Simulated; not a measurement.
**Geometry relaxation, with input and output: AlH$_{5}$O$_{3}$F$_{2}$**

System: AlH$_{5}$O$_{3}$F$_{2}$.
Method: RKS PBE0-D4/def2-SVP.

The input holds or restrains some coordinates. Forces given for the steps count only the free coordinates. Figures and captions count atoms from 1; the log counts them from 0 in places.

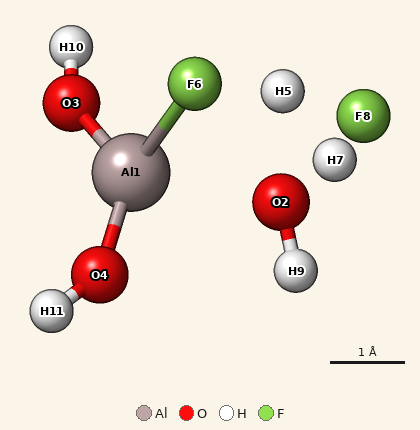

*The structure as given in the input (ball-and-stick view, seen at a tilt; atoms are numbered from 1 in the order of the input). Sticks mark near contacts.*

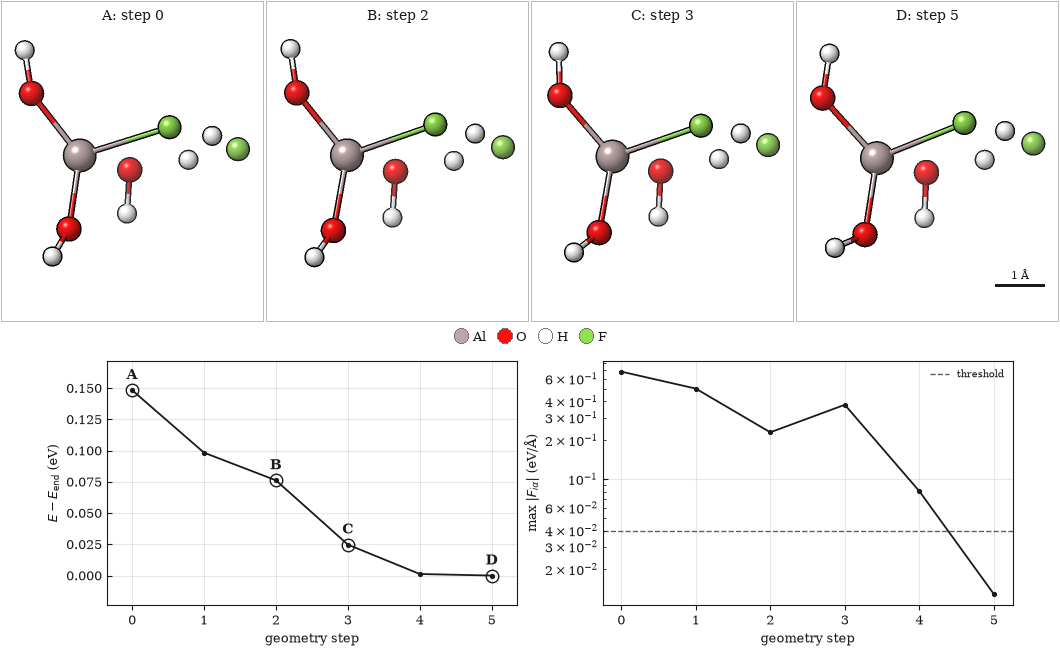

*Frames of the restrained relaxation (ball-and-stick view, seen at a tilt) above the curves, on which the letters mark them (the first geometry is step 0 here and step 1 in the log).*

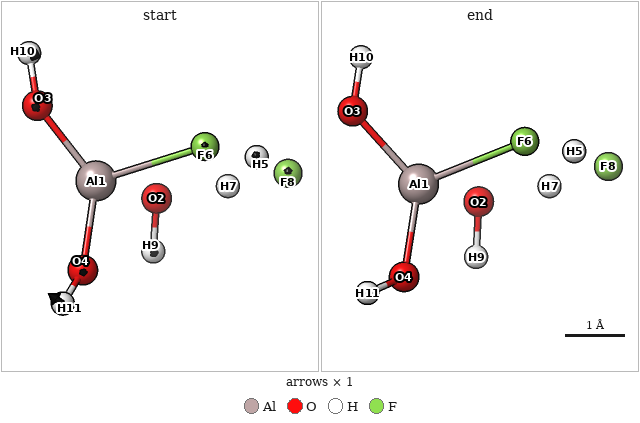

*Before (left) and after (right) the restrained relaxation, at one scale (ball-and-stick view, seen at a tilt). The black arrows give the displacements, at true length.*

H11 moves most after the best rigid fit: 0.32 Å. Largest moves by element: H 0.32 Å, O 0.15 Å, F 0.13 Å, Al 0.07 Å. Among the contacts that change: Al1–O3 1.635 → 1.685 Å, Al1–O4 1.641 → 1.689 Å, O3–H10 0.944 → 0.957 Å, O2–H9 0.954 → 0.966 Å. Among the angles that change: Al1–O4–H11 148.4° → 125.5°, Al1–O3–H10 148.5° → 127.7°, O3–Al1–O4 131.6° → 126.3°. Over 5 geometry steps the energy falls by 0.148 eV. Largest force component: 0.68 eV/Å at the start, 0.013 eV/Å at the end. (Atoms are counted from 1 in the order of the input.)

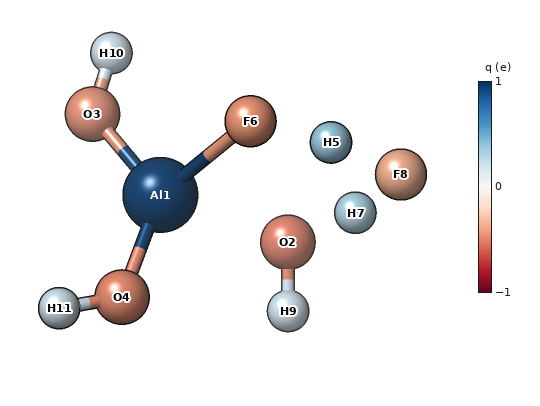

*Mulliken charges, as the colour of each atom (ball-and-stick view, seen at a tilt; atoms are numbered from 1 in the order of the input).*

By element: Al +0.96, O −0.53 to −0.47, H +0.20 to +0.37 and F −0.44 to −0.37 e.

These pictures come from the run below.

Input:
```yaml
crystal:
  periodic: [false, false, false]
  atoms:
    - {symbol: Al, position_ang: [-0.631400, -0.659400, 0.216200]}
    - {symbol: O, position_ang: [1.052100, -0.165000, -1.075100]}
    - {symbol: O, position_ang: [-1.973600, -1.014200, -0.647400]}
    - {symbol: O, position_ang: [0.081100, -1.421500, 1.482700]}
    - {symbol: H, position_ang: [0.288000, 1.969100, 0.301700]}
    - {symbol: F, position_ang: [-0.650600, 1.381200, 0.756300]}
    - {symbol: H, position_ang: [1.289200, 1.057100, -0.820200]}
    - {symbol: F, position_ang: [1.276600, 2.162200, -0.345700]}
    - {symbol: H, position_ang: [1.832800, -0.649100, -0.818700]}
    - {symbol: H, position_ang: [-2.551700, -0.797300, -1.361500]}
    - {symbol: H, position_ang: [-0.012700, -1.863100, 2.311700]}
basis:
  gaussian: {orbitals: def2-SVP}
hamiltonian: {xc: pbe0, dispersion: d4}
relax: {f_tol: 0.04, max_steps: 150, escape_saddle: false, constraints: [{distance: [0, 5]}, {distance: [4, 7]}, {distance: [1, 6]}, {distance: [0, 1]}, {distance: [4, 5]}, {distance: [6, 7]}]}
```

Launch command:
```bash
dft run in.yaml --threads 8 --pin off --events-out ev --progress --plain --max-ram 19148MiB
```

Log:
```
Functional definition: PBE0
  name "PBE0"
  cite "Adamo & Barone, J. Chem. Phys. 110, 6158 (1999) doi:10.1063/1.478522"
  cite "Perdew, Burke & Ernzerhof, Phys. Rev. Lett. 77, 3865 (1996) doi:10.1103/PhysRevLett.77.3865"
  parent pbe
  parameter a = 0.25
  parameter kappa = 0.804
  parameter beta = 0.06672455060314922
  exchange = (1 - a)*pbe_x(kappa = kappa, mu = beta*pi^2/3) + a*exact_x
  correlation = pbe_c(beta = beta)
1146 factors; integrals over basis functions are off by at most 3.7e-4 eV
mean field evaluation 1: about -18219.8007 eV, gradient 8.7e1 eV
mean field evaluation 2: about -18205.8923 eV, gradient 1.2e2 eV
mean field evaluation 4: about -18232.2175 eV, gradient 3.9e0 eV
mean field evaluation 8: about -18232.2577 eV, gradient 1.8e-1 eV
mean field evaluation 16: about -18232.2578 eV, gradient 7.8e-6 eV
mean field -18232.25777383 eV, -670.0231149201 hartree, gradient 7.8e-6 eV, S^2 0.000000; 0 other end points of the search recorded, 0 dependent functions left out
the calculation of the forces begins
reference -18232.25780361 eV, -670.0231160145 hartree; 30, 30 occupied and 83, 83 virtual orbitals, 1146 factors
relax step   1: F+E_penalty+E_count = -18232.40485484 eV  Δ(F+E_penalty+E_count) = +0.000e0 eV  max|allowed force component| = 6.810e-1 eV/Å  Δτ_max = 0.0000 Å  (27 SCF iters, accepted)
  distance Al 0 - F 5 held at 2.110954 Å   reaction = +2.3233e0 eV/Å
  distance H 4 - F 7 held at 1.197391 Å   reaction = +1.3307e0 eV/Å
  distance O 1 - H 6 held at 1.270716 Å   reaction = +2.2478e0 eV/Å
  distance Al 0 - O 1 held at 2.178545 Å   reaction = +2.8265e0 eV/Å
  distance H 4 - F 5 held at 1.197187 Å   reaction = +1.4586e0 eV/Å
  distance H 6 - F 7 held at 1.202728 Å   reaction = +6.4206e-1 eV/Å
these checks for a lower state are left out or cut short: starts, cluster_reference, orbital_swaps, neighbouring_geometries, increment
1146 factors; integrals over basis functions are off by at most 3.6e-4 eV
mean field -18232.30801801 eV, -670.0249613597 hartree, gradient 1.2e-5 eV, S^2 0.000000; 0 other end points of the search recorded, 0 dependent functions left out
the calculation of the forces begins
reference -18232.30804770 eV, -670.0249624506 hartree; 30, 30 occupied and 83, 83 virtual orbitals, 1146 factors
relax step   2: F+E_penalty+E_count = -18232.45487498 eV  Δ(F+E_penalty+E_count) = -5.002e-2 eV  max|allowed force component| = 5.033e-1 eV/Å  Δτ_max = 0.0525 Å  (29 SCF iters, accepted)
  distance Al 0 - F 5 held at 2.110954 Å   reaction = +2.2228e0 eV/Å
  distance H 4 - F 7 held at 1.197391 Å   reaction = +1.3671e0 eV/Å
  distance O 1 - H 6 held at 1.270716 Å   reaction = +2.1187e0 eV/Å
  distance Al 0 - O 1 held at 2.178545 Å   reaction = +2.5883e0 eV/Å
  distance H 4 - F 5 held at 1.197187 Å   reaction = +1.4774e0 eV/Å
  distance H 6 - F 7 held at 1.202728 Å   reaction = +6.3552e-1 eV/Å
these checks for a lower state are left out or cut short: starts, cluster_reference, orbital_swaps, neighbouring_geometries, increment
1146 factors; integrals over basis functions are off by at most 3.6e-4 eV
mean field -18232.33073060 eV, -670.0257960320 hartree, gradient 1.3e-5 eV, S^2 0.000000; 0 other end points of the search recorded, 0 dependent functions left out
the calculation of the forces begins
reference -18232.33076023 eV, -670.0257971209 hartree; 30, 30 occupied and 83, 83 virtual orbitals, 1146 factors
relax step   3: F+E_penalty+E_count = -18232.47700943 eV  Δ(F+E_penalty+E_count) = -2.213e-2 eV  max|allowed force component| = 2.307e-1 eV/Å  Δτ_max = 0.0848 Å  (29 SCF iters, accepted)
  distance Al 0 - F 5 held at 2.110954 Å   reaction = +2.0947e0 eV/Å
  distance H 4 - F 7 held at 1.197391 Å   reaction = +1.3853e0 eV/Å
  distance O 1 - H 6 held at 1.270716 Å   reaction = +2.0323e0 eV/Å
  distance Al 0 - O 1 held at 2.178545 Å   reaction = +2.3692e0 eV/Å
  distance H 4 - F 5 held at 1.197187 Å   reaction = +1.4609e0 eV/Å
  distance H 6 - F 7 held at 1.202728 Å   reaction = +6.3604e-1 eV/Å
these checks for a lower state are left out or cut short: starts, cluster_reference, orbital_swaps, neighbouring_geometries, increment
1146 factors; integrals over basis functions are off by at most 3.6e-4 eV
mean field evaluation 32: about -18232.1073 eV, gradient 9.7e0 eV
mean field -18232.38275457 eV, -670.0277078775 hartree, gradient 6.1e-6 eV, S^2 0.000000; 0 other end points of the search recorded, 0 dependent functions left out
the calculation of the forces begins
reference -18232.38278393 eV, -670.0277089563 hartree; 30, 30 occupied and 83, 83 virtual orbitals, 1146 factors
relax step   4: F+E_penalty+E_count = -18232.52845512 eV  Δ(F+E_penalty+E_count) = -5.145e-2 eV  max|allowed force component| = 3.769e-1 eV/Å  Δτ_max = 0.1541 Å  (28 SCF iters, accepted)
  distance Al 0 - F 5 held at 2.110954 Å   reaction = +2.0419e0 eV/Å
  distance H 4 - F 7 held at 1.197391 Å   reaction = +1.3813e0 eV/Å
  distance O 1 - H 6 held at 1.270716 Å   reaction = +2.0749e0 eV/Å
  distance Al 0 - O 1 held at 2.178545 Å   reaction = +2.3982e0 eV/Å
  distance H 4 - F 5 held at 1.197187 Å   reaction = +1.4305e0 eV/Å
  distance H 6 - F 7 held at 1.202728 Å   reaction = +6.8253e-1 eV/Å
these checks for a lower state are left out or cut short: starts, cluster_reference, orbital_swaps, neighbouring_geometries, increment
1146 factors; integrals over basis functions are off by at most 3.6e-4 eV
mean field -18232.40644633 eV, -670.0285785336 hartree, gradient 8.4e-6 eV, S^2 0.000000; 0 other end points of the search recorded, 0 dependent functions left out
the calculation of the forces begins
reference -18232.40647557 eV, -670.0285796083 hartree; 30, 30 occupied and 83, 83 virtual orbitals, 1146 factors
relax step   5: F+E_penalty+E_count = -18232.55197995 eV  Δ(F+E_penalty+E_count) = -2.352e-2 eV  max|allowed force component| = 8.069e-2 eV/Å  Δτ_max = 0.1526 Å  (28 SCF iters, accepted)
  distance Al 0 - F 5 held at 2.110954 Å   reaction = +2.0726e0 eV/Å
  distance H 4 - F 7 held at 1.197391 Å   reaction = +1.4021e0 eV/Å
  distance O 1 - H 6 held at 1.270716 Å   reaction = +2.0668e0 eV/Å
  distance Al 0 - O 1 held at 2.178545 Å   reaction = +2.4540e0 eV/Å
  distance H 4 - F 5 held at 1.197187 Å   reaction = +1.3969e0 eV/Å
  distance H 6 - F 7 held at 1.202728 Å   reaction = +6.8725e-1 eV/Å
these checks for a lower state are left out or cut short: starts, cluster_reference, orbital_swaps, neighbouring_geometries, increment
1146 factors; integrals over basis functions are off by at most 3.6e-4 eV
mean field -18232.40763115 eV, -670.0286220748 hartree, gradient 1.1e-5 eV, S^2 0.000000; 0 other end points of the search recorded, 0 dependent functions left out
the calculation of the forces begins
reference -18232.40766038 eV, -670.0286231493 hartree; 30, 30 occupied and 83, 83 virtual orbitals, 1146 factors
relax step   6: F+E_penalty+E_count = -18232.55323517 eV  Δ(F+E_penalty+E_count) = -1.255e-3 eV  max|allowed force component| = 1.287e-2 eV/Å  Δτ_max = 0.0221 Å  (28 SCF iters, accepted)
  distance Al 0 - F 5 held at 2.110954 Å   reaction = +2.0698e0 eV/Å
  distance H 4 - F 7 held at 1.197391 Å   reaction = +1.3976e0 eV/Å
  distance O 1 - H 6 held at 1.270716 Å   reaction = +2.0710e0 eV/Å
  distance Al 0 - O 1 held at 2.178545 Å   reaction = +2.4569e0 eV/Å
  distance H 4 - F 5 held at 1.197187 Å   reaction = +1.3990e0 eV/Å
  distance H 6 - F 7 held at 1.202728 Å   reaction = +6.8306e-1 eV/Å
1146 factors; integrals over basis functions are off by at most 3.6e-4 eV
mean field evaluation 64: about -18232.4076 eV, gradient 5.8e-3 eV
mean field -18232.40763115 eV, -670.0286220748 hartree, gradient 1.1e-5 eV, S^2 0.000000; 1 other end points of the search recorded, 0 dependent functions left out
the calculation of the forces begins
reference -18232.40766038 eV, -670.0286231493 hartree; 30, 30 occupied and 83, 83 virtual orbitals, 1146 factors
Total energy: -18232.55326440 eV, -670.0339739984 hartree
Atom 0 at    -0.563010    -0.645013     0.239668 Å, force     1.745749     2.570608    -1.034152 eV/Å
Atom 1 at     1.119512    -0.160198    -1.056532 Å, force    -1.576472     1.470286     1.824931 eV/Å
Atom 2 at    -1.986236    -1.111650    -0.532041 Å, force     0.006362     0.000170    -0.000549 eV/Å
Atom 3 at     0.200439    -1.458641     1.507855 Å, force     0.005234    -0.004081    -0.000823 eV/Å
Atom 4 at     0.232822     1.961838     0.183918 Å, force     0.056076    -0.363590    -0.156564 eV/Å
Atom 5 at    -0.704619     1.413082     0.687236 Å, force     1.234594    -1.374299    -1.018472 eV/Å
Atom 6 at     1.314870     1.076291    -0.838244 Å, force    -0.384664    -1.364655    -0.141453 eV/Å
Atom 7 at     1.219479     2.209792    -0.447564 Å, force    -1.091799    -0.929978     0.522488 eV/Å
Atom 8 at     1.881924    -0.632660    -0.697517 Å, force    -0.001394    -0.008999    -0.001017 eV/Å
Atom 9 at    -2.481466    -0.625807    -1.191339 Å, force     0.008178    -0.001976     0.004328 eV/Å
Atom 10 at    -0.233914    -2.027034     2.144559 Å, force    -0.001864     0.006514     0.001283 eV/Å
Dipole moment:    -0.050232    -0.263146     0.028796 e Å
```

Trajectory as extended XYZ (Å, eV, eV/Å), 6 frames, from step=1 to step=6:
```
11
Properties=species:S:1:pos:R:3:forces:R:3 step=1 energy=-18232.40486
Al   -0.6314   -0.6594    0.2162    2.4463   3.3917  -1.0973
O     1.0521   -0.1650   -1.0751   -1.8816   1.8053   1.5044
O    -1.9736   -1.0142   -0.6474   -0.6810  -0.4816  -0.0888
O     0.0811   -1.4215    1.4827    0.5087  -0.3808   0.3325
H     0.2880    1.9691    0.3017    0.0268  -0.8103  -0.3334
F    -0.6506    1.3812    0.7563    0.9400  -1.0855  -0.9548
H     1.2892    1.0571   -0.8202   -0.4607  -1.4648  -0.0428
F     1.2766    2.1622   -0.3457   -1.0276  -0.6166   0.4352
H     1.8328   -0.6491   -0.8187    0.4450  -0.3389   0.2331
H    -2.5517   -0.7973   -1.3615   -0.1515   0.1606  -0.2876
H    -0.0127   -1.8631    2.3117   -0.1645  -0.1791   0.2994
11
Properties=species:S:1:pos:R:3:forces:R:3 step=2 energy=-18232.45487
Al   -0.6112   -0.6361    0.2193    2.0216   2.9828  -1.0740
O     1.0680   -0.1710   -1.0884   -1.4895   1.5323   1.8841
O    -1.9707   -0.9948   -0.6396   -0.5033  -0.3585  -0.0641
O     0.1025   -1.4348    1.4788    0.3795  -0.2587   0.2529
H     0.2675    1.9522    0.2735   -0.0124  -0.5386  -0.2017
F    -0.6807    1.4041    0.7568    1.1657  -1.2454  -1.0615
H     1.2915    1.0495   -0.8143   -0.3790  -1.4056  -0.2040
F     1.2584    2.1644   -0.3644   -1.0827  -0.7799   0.4796
H     1.8330   -0.6642   -0.7684    0.0249  -0.0245   0.0387
H    -2.5543   -0.7704   -1.3534    0.0333   0.1178  -0.0788
H    -0.0043   -1.8988    2.3002   -0.1582  -0.0217   0.0288
11
Properties=species:S:1:pos:R:3:forces:R:3 step=3 energy=-18232.47701
Al   -0.6060   -0.6187    0.2077    1.6884   2.5571  -0.9621
O     1.0968   -0.1697   -1.0748   -1.3197   1.3685   2.0150
O    -2.0002   -0.9963   -0.6217   -0.0743  -0.2172   0.1242
O     0.1265   -1.4526    1.4542    0.2307  -0.0436   0.0097
H     0.2586    1.9436    0.2361    0.0014  -0.3342  -0.0799
F    -0.6930    1.4218    0.7415    1.2520  -1.3661  -1.1452
H     1.3135    1.0547   -0.8127   -0.3756  -1.3833  -0.2254
F     1.2567    2.1766   -0.3830   -1.1252  -0.8880   0.4728
H     1.8391   -0.6605   -0.6839   -0.2139   0.1383  -0.1220
H    -2.5929   -0.7627   -1.3281    0.1114   0.1197  -0.0093
H     0.0008   -1.9362    2.2647   -0.1753   0.0488  -0.0777
11
Properties=species:S:1:pos:R:3:forces:R:3 step=4 energy=-18232.52845
Al   -0.5865   -0.6199    0.2302    1.7352   2.4209  -0.8586
O     1.0938   -0.1618   -1.0787   -1.5990   1.5244   1.8558
O    -2.0079   -1.0452   -0.5515   -0.2145   0.0105  -0.2198
O     0.1610   -1.4571    1.4853    0.0197  -0.1596   0.2260
H     0.2636    1.9566    0.2293    0.0109  -0.3547  -0.1220
F    -0.6695    1.4228    0.7561    1.1991  -1.3684  -1.1710
H     1.2987    1.0706   -0.8464   -0.3486  -1.3690  -0.1363
F     1.2372    2.1955   -0.4255   -1.0944  -0.9058   0.5073
H     1.8498   -0.6375   -0.7121    0.0289  -0.0257   0.0125
H    -2.5006   -0.7356   -1.3158    0.2610  -0.0297   0.2830
H    -0.1397   -1.9883    2.2289    0.0019   0.2572  -0.3769
11
Properties=species:S:1:pos:R:3:forces:R:3 step=5 energy=-18232.55198
Al   -0.5648   -0.6401    0.2430    1.7347   2.5646  -1.0508
O     1.1197   -0.1582   -1.0518   -1.5901   1.4688   1.7981
O    -1.9809   -1.1151   -0.5396    0.0736  -0.0070   0.0807
O     0.1947   -1.4424    1.5216    0.0229   0.0312  -0.0772
H     0.2395    1.9638    0.1856    0.0559  -0.3437  -0.1432
F    -0.6919    1.4165    0.7015    1.1978  -1.3829  -1.0666
H     1.3150    1.0791   -0.8381   -0.3607  -1.3669  -0.1399
F     1.2195    2.2151   -0.4548   -1.0937  -0.9542   0.5377
H     1.8831   -0.6375   -0.7042   -0.0099   0.0147   0.0094
H    -2.4942   -0.6436   -1.1941    0.0079   0.0278  -0.0188
H    -0.2399   -2.0374    2.1309   -0.0384  -0.0524   0.0704
11
Properties=species:S:1:pos:R:3:forces:R:3 step=6 energy=-18232.55323
Al   -0.5630   -0.6450    0.2397    1.7457   2.5706  -1.0342
O     1.1195   -0.1602   -1.0565   -1.5765   1.4703   1.8249
O    -1.9862   -1.1117   -0.5320    0.0064   0.0002  -0.0005
O     0.2004   -1.4586    1.5079    0.0052  -0.0041  -0.0008
H     0.2328    1.9618    0.1839    0.0561  -0.3636  -0.1566
F    -0.7046    1.4131    0.6872    1.2346  -1.3743  -1.0185
H     1.3149    1.0763   -0.8382   -0.3847  -1.3647  -0.1415
F     1.2195    2.2098   -0.4476   -1.0918  -0.9300   0.5225
H     1.8819   -0.6327   -0.6975   -0.0014  -0.0090  -0.0010
H    -2.4815   -0.6258   -1.1913    0.0082  -0.0020   0.0043
H    -0.2339   -2.0270    2.1446   -0.0019   0.0065   0.0013
```

Summary:

```tsv
quantity	value
outcome	converged under the restraints of the input
total energy	−18232.5533 eV
mean-field energy	−18232.4077 eV
dispersion energy	−0.1456 eV
SCF solution under orbital rotations	stable
largest force (length of the vector) at the end, held atoms and coordinates included	3.275 eV/Å
dipole moment	1.29 D
hardware	8 threads of Intel Xeon, 31 GiB of memory available, shared host
wall time	6 s (CPU time 36 s)
peak memory	0.28 GiB
```
